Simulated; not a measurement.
## Run report: C₂H₄GaN, single-point calculation

The run: single-point calculation of C₂H₄GaN. Method and program: RKS B2PLYP/cc-pVTZ.

Some settings of this run were made unusual or wrong on purpose. The geometry comes from this level: PBE0-D4/def2-TZVP. Figures and captions count atoms from 1; the log counts them from 0 in places.

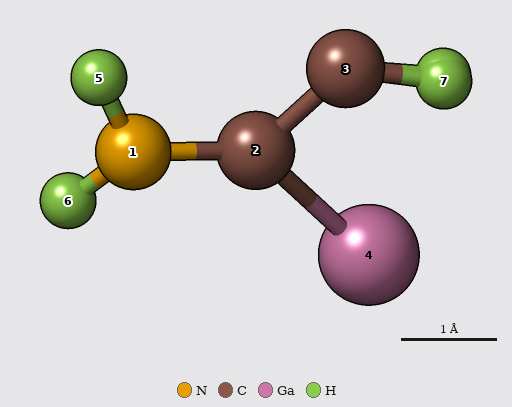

Fig. 1: The input geometry (ball-and-stick view, seen at a tilt; atoms are numbered from 1 in the order of the input). Sticks mark near contacts.

## The input
```yaml
crystal:
  periodic: [false, false, false]
  atoms:
    - {symbol: N, position_ang: [0.231749, 1.315206, 0.100980]}
    - {symbol: C, position_ang: [-0.180118, 0.035119, 0.308582]}
    - {symbol: C, position_ang: [0.202763, -1.025175, -0.432453]}
    - {symbol: Ga, position_ang: [-1.305165, -0.990702, 1.661288]}
    - {symbol: H, position_ang: [0.691172, 1.562077, -0.763026]}
    - {symbol: H, position_ang: [-0.263273, 2.065412, 0.545005]}
    - {symbol: H, position_ang: [-0.095525, -2.031471, -0.125108]}
    - {symbol: H, position_ang: [-0.145525, -2.031471, -0.175108]}
basis:
  gaussian: {orbitals: cc-pVTZ}
hamiltonian: {xc: {name: B2PLYP}}
output: {forces: true}
```

Machine: 2 threads of AMD EPYC, 15 GiB of memory available, shared host.

Run as:
```bash
dft run in.yaml --threads 2 --pin off --events-out ev --progress --plain --max-ram 4352MiB
```

## The program's output
```
Functional definition: B2PLYP
  name "B2PLYP"
  cite "Grimme, J. Chem. Phys. 124, 034108 (2006) doi:10.1063/1.2148954"
  cite "Becke, Phys. Rev. A 38, 3098 (1988) doi:10.1103/PhysRevA.38.3098"
  cite "Lee, Yang & Parr, Phys. Rev. B 37, 785 (1988) doi:10.1103/PhysRevB.37.785"
  parameter a = 0.53
  parameter c = 0.27
  exchange = (1 - a)*b88_x + a*exact_x
  correlation = (1 - c)*lyp_c + c*(mp2_os + mp2_ss)
1109 factors; integrals over basis functions are off by at most 9.1e-4 eV
mean field evaluation 1: about -55816.0999 eV, gradient 4.9e1 eV
mean field evaluation 2: about -55816.2045 eV, gradient 4.9e1 eV
mean field evaluation 4: about -55822.2669 eV, gradient 1.4e1 eV
mean field evaluation 8: about -55822.8601 eV, gradient 6.2e-1 eV
mean field evaluation 16: about -55822.8681 eV, gradient 1.6e-3 eV
mean field -55822.86806235 eV, -2051.4525631922 hartree, gradient 7.8e-6 eV, S^2 0.000000; 0 other end points of the search recorded, 0 dependent functions left out
12 core orbitals not correlated: weight in the atoms' cores, before any rotation towards them, 1.000 or more for the frozen orbitals, at most 0.000 for the correlated occupied ones
reference -55822.86820446 eV, -2051.4525684147 hartree; 15, 15 occupied and 162, 162 virtual orbitals, 1109 factors
second order -22.52927225 eV of doubles, -0.00000000 eV of singles
the calculation of the forces begins
Total energy: -55828.95110796 eV, -2051.6761109955 hartree
Atom 0 at     0.231749     1.315206     0.100980 Å, force     0.200236    -0.255878    -0.400473 eV/Å
Atom 1 at    -0.180118     0.035119     0.308582 Å, force    -1.245911    -1.617717     1.558245 eV/Å
Atom 2 at     0.202763    -1.025175    -0.432453 Å, force     3.674835     5.197234    -4.232214 eV/Å
Atom 3 at    -1.305165    -0.990702     1.661288 Å, force    -0.204772     0.114537     0.321365 eV/Å
Atom 4 at     0.691172     1.562077    -0.763026 Å, force     0.032985    -0.116965    -0.034328 eV/Å
Atom 5 at    -0.263273     2.065412     0.545005 Å, force    -0.050583    -0.170217     0.016170 eV/Å
Atom 6 at    -0.095525    -2.031471    -0.125108 Å, force  2013.652810    -1.348661  2016.800829 eV/Å
Atom 7 at    -0.145525    -2.031471    -0.175108 Å, force -2016.059598    -1.802334 -2014.029594 eV/Å
Dipole moment:    -0.232397     0.355130     0.222043 e Å
```

## Outcome

```json
{"quantity": "outcome", "value": "converged"}
{"quantity": "total energy", "value": "−55828.9511 eV"}
{"quantity": "mean-field energy", "value": "−55822.8682 eV"}
{"quantity": "SCF solution under orbital rotations", "value": "stable"}
{"quantity": "largest force (length of the vector)", "value": "2849.962 eV/Å"}
{"quantity": "dipole moment", "value": "2.30 D"}
{"quantity": "wall time", "value": "11 s (CPU time 20 s)"}
{"quantity": "peak memory", "value": "0.61 GiB"}
```

## Diagnosis

The input was spoiled on purpose: two atoms are placed far too close. The run converged all the same; its numbers are those of the faulty input and shouldn't be used.
